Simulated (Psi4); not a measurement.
**C2H3F (SMILES C=CF) at r2SCAN/def2-TZVP**

What is the vertical singlet–triplet gap of C2H3F at r2SCAN/def2-TZVP? 

Program for the calculation: Psi4 1.11.

2 further runs of the same task are left out: 2 set aside as unsound or not needed.

**What was measured.**

From NIST CCCBDB, for the gas: dipole moment 1.43 D.

The results are compared with them further down.

### 1 The structure to begin with

C2H3F has 6 atoms, charge 0, and is taken as a singlet. SMILES: `C=CF`. The shape is that of a PBE0-D4/def2-TZVP optimisation.

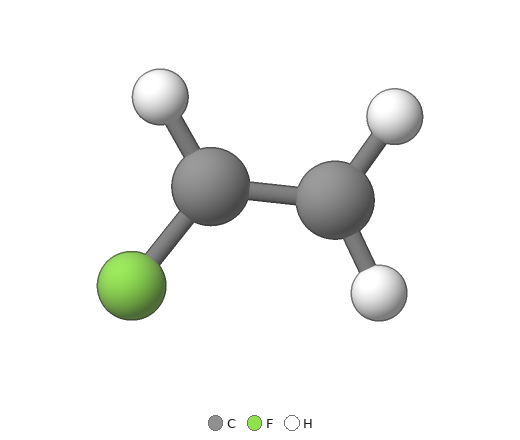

Viewed from a chosen angle; carbon grey, fluorine green, hydrogen white.

### 2 A single-point energy at r2SCAN/def2-TZVP

File calc.py:

```python
import psi4

psi4.set_memory(1600000000)
psi4.set_num_threads(1)
psi4.set_output_file('run.log', False)

mol = psi4.geometry("""
0 1
C     -1.01327115     0.14437508    -0.83677073
C      0.92596580    -0.03080254     0.71167086
F      1.82585338    -2.25330943     1.50327713
H     -1.97268510    -1.51801700    -1.54315035
H     -1.66333693     1.99196031    -1.41672768
H      1.97684250     1.54466213     1.49420645
units au
symmetry c1
""")

psi4.set_options({
    'basis': 'def2-TZVP',
    'puream': True,
    'e_convergence': 1e-09,
    'd_convergence': 1e-08,
    'scf_type': 'pk',
    'dft_radial_points': 99,
    'dft_spherical_points': 590,
})

energy_value, wavefunction = psi4.energy("r2scan", molecule=mol, return_wfn=True)
psi4.oeprop(wavefunction, "MULLIKEN_CHARGES", "MAYER_INDICES", "DIPOLE")
print('E =', round(energy_value, 9))
```

Started as:

```console
python calc.py
```

run.log:

```text
[...]
  Running in c1 symmetry.
[...]
  Nuclear repulsion =   67.793297876399720
[...]
  Multiplicity = 1
[...]
  Nalpha       = 12
  Nbeta        = 12
[...]
    Number of basis functions: 111
[...]
   @RKS iter   1:  -177.52853246282905   -2.10713e-01   6.79733e-03 ADIIS/DIIS
[...]
   @RKS iter  11:  -177.80786427488084   -3.66640e-12   4.18362e-09 DIIS
[...]
    Orbital Energies [Eh]
    ---------------------
    Doubly Occupied:
       1A    -24.501043     2A    -10.120070     3A    -10.034717
       4A     -1.190992     5A     -0.740853     6A     -0.578296
       7A     -0.498796     8A     -0.452928     9A     -0.427215
      10A     -0.380449    11A     -0.339469    12A     -0.246955
[...]
  @RKS Final Energy:  -177.80786427488084
   => Energetics <=
    Nuclear Repulsion Energy =             67.7932978763997198
    One-Electron Energy =                -377.6733248723730867
    Two-Electron Energy =                 154.3972407787678662
    DFT Exchange-Correlation Energy =     -22.3250780576753449
    Empirical Dispersion Energy =           0.0000000000000000
    VV10 Nonlocal Energy =                  0.0000000000000000
    Total Energy =                       -177.8078642748808420
[...]
 Multipole Moments:
 ------------------------------------------------------------------------------------
     Multipole            Electronic (a.u.)      Nuclear  (a.u.)        Total (a.u.)
 ------------------------------------------------------------------------------------
 L = 1.  Multiply by 2.5417464519 to convert [e a0] to [Debye]
 Dipole X            :          2.2786552           -2.4216048           -0.1429495
 Dipole Y            :         -2.5130641            2.9732680            0.4602039
 Dipole Z            :          1.8980098           -2.0273148           -0.1293050
 Magnitude           :                                                    0.4989408
[...]
  Mulliken Charges: (a.u.)
   Center  Symbol    Alpha    Beta     Spin     Total
       1     C     3.15248  3.15248  0.00000 -0.30495
       2     C     2.93648  2.93648  0.00000  0.12703
       3     F     4.59928  4.59928  0.00000 -0.19856
       4     H     0.43134  0.43134  0.00000  0.13731
       5     H     0.43454  0.43454  0.00000  0.13091
       6     H     0.44587  0.44587  0.00000  0.10825
   Total alpha = 12.00000, Total beta = 12.00000, Total charge = -0.00000
  Mayer Bond Indices:
[...]
```

Standard output:

```text
E = -177.807864275
```

Run time: 34 s. Hardware: 1 thread of Intel Xeon 6975P-C (Granite Rapids), shared host; peak memory 0.63 GiB.

### 3 The triplet: energy and forces at U-r2SCAN/def2-TZVP

File c2h3f.inp:

```
memory 1.6 GB

molecule geom {
  0 3
  C     -0.536200     0.076400    -0.442800
  C      0.490000    -0.016300     0.376600
  F      0.966200    -1.192400     0.795500
  H     -1.043900    -0.803300    -0.816600
  H     -0.880200     1.054100    -0.749700
  H      1.046100     0.817400     0.790700
  units angstrom
  symmetry c1
}

set basis def2-TZVP
set reference uks
set puream true
set e_convergence 1e-09
set d_convergence 1e-08
set scf_type pk
set dft_radial_points 99
set dft_spherical_points 590
set maxiter 100

e_tot, wfn = gradient("r2scan", return_wfn=True)
oeprop(wfn, "MULLIKEN_CHARGES", "MAYER_INDICES", "QUADRUPOLE")
print_variables()
```

Started as:

```console
psi4 -n 1 c2h3f.inp c2h3f.out
```

c2h3f.out (excerpt; [...] marks lines left out):

```text
[...]
  Running in c1 symmetry.
[...]
  Nuclear repulsion =   67.793297819280994
[...]
  Multiplicity = 3
[...]
  Nalpha       = 13
  Nbeta        = 11
[...]
    Number of basis functions: 111
[...]
   @UKS iter   1:  -177.29038519789398    2.74347e-02   7.50425e-03 DIIS/ADIIS
[...]
   @UKS iter  13:  -177.64863186230536   -6.53699e-13   2.00988e-09 DIIS
[...]
   @S^2 Observed:                2.011794415E+00
[...]
  @UKS Final Energy:  -177.64863186230536
   => Energetics <=
    Nuclear Repulsion Energy =             67.7932978192809941
    One-Electron Energy =                -377.3893406607378438
    Two-Electron Energy =                 154.3421003763798467
    DFT Exchange-Correlation Energy =     -22.3946893972283618
    Empirical Dispersion Energy =           0.0000000000000000
    VV10 Nonlocal Energy =                  0.0000000000000000
    Total Energy =                       -177.6486318623053648
[...]
  -Total Gradient:
     Atom            X                  Y                   Z
    ------   -----------------  -----------------  -----------------
       1        0.152870501809    -0.000501506532     0.121608602279
       2       -0.161351409618    -0.016706840635    -0.127756631656
       3        0.004669777325     0.014937893492     0.003202088903
       4        0.001540089178    -0.002603216453     0.001310960340
       5        0.002125355044     0.002344475478     0.001611181697
       6        0.000111565323     0.002541339116    -0.000004019763
[...]
 Multipole Moments:
 ------------------------------------------------------------------------------------
     Multipole            Electronic (a.u.)      Nuclear  (a.u.)        Total (a.u.)
 ------------------------------------------------------------------------------------
 L = 1.  Multiply by 2.5417464519 to convert [e a0] to [Debye]
[...]
  Mulliken Charges: (a.u.)
   Center  Symbol    Alpha    Beta     Spin     Total
       1     C     3.73276  2.57486  1.15790 -0.30762
       2     C     3.43766  2.49091  0.94675  0.07143
       3     F     4.64075  4.53484  0.10592 -0.17559
       4     H     0.39066  0.45659 -0.06593  0.15274
       5     H     0.39573  0.46021 -0.06449  0.14406
       6     H     0.40244  0.48259 -0.08015  0.11498
   Total alpha = 13.00000, Total beta = 11.00000, Total charge = -0.00000
  Mayer Bond Indices:
[...]
```

It took 61 s on 1 thread of Intel Xeon 6975P-C (Granite Rapids), shared host; peak memory 0.63 GiB.

### 4 Results

Level: r2SCAN/def2-TZVP.

| quantity | value |
| --- | --- |
| singlet: total energy | -177.80786 Eh |
| singlet: dipole moment | 1.27 D |
| singlet: HOMO energy | -6.72 eV |
| singlet: LUMO energy | -0.52 eV |
| singlet: HOMO–LUMO gap | 6.20 eV |
| triplet: total energy | -177.64863 Eh |
| triplet: dipole moment | 1.26 D |
| triplet: HOMO energy (highest over α and β) | -2.34 eV |
| triplet: ⟨S²⟩ | 2.012 |
| triplet: largest force on an atom | 10.618 eV/Å |
| vertical energy of the triplet above the singlet | 4.333 eV |

At this shape the triplet lies 4.33 eV (418 kJ/mol) above the singlet. At r2SCAN/def2-TZVP: Experiment gives 1.43 D for the dipole moment (NIST CCCBDB), so the computed value is 0.16 D (11 %) too low. Mulliken charges (triplet) run from -0.31 on C1 to +0.15 on H4.
